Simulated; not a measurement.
# Zn on the Li site in Li₂ZnCl₄: how the atoms around it move

Zn on the Li site in Li₂ZnCl₄, a crystal with space group Fd3̄m: neutral, in a supercell of 56 atoms whose total spin moment was set to 1 μB. The atoms were relaxed with PBEsol.

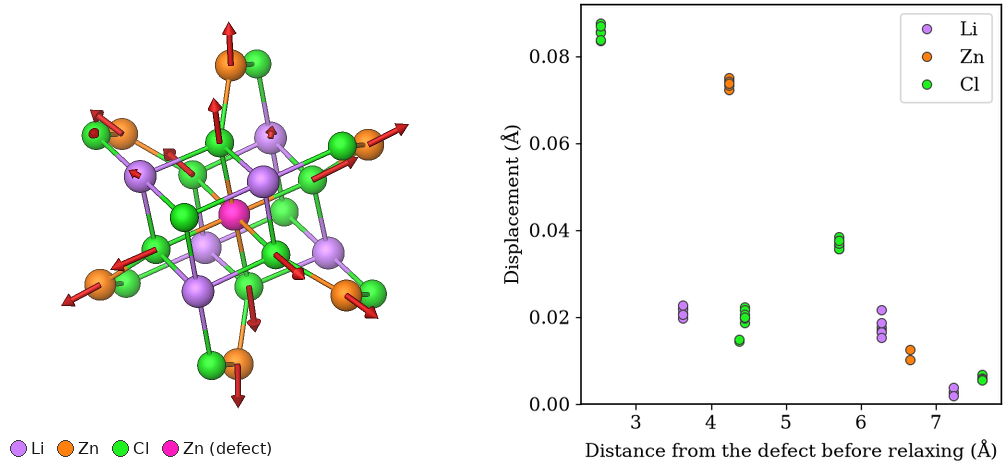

Left: the surroundings of the defect before relaxing, with arrows 17 times as long as the displacements. Right: how far each other atom moves.

The nearest neighbours of the Zn atom are six Cl. Their distance from it grows from 2.52 to 2.61 Å on average. The largest displacement of another atom is 0.09 Å; beyond 5.1 Å, half the shortest distance between a defect and its periodic image, no atom moves by more than 0.04 Å.

Cost of the run (relaxation of atoms, PBEsol, spin-polarised, Li15Zn9Cl32, 56 atoms, k-mesh 1×1×1, cutoff 420 eV): 3 min of wall time on 4 threads of Arm Neoverse N1, shared host.
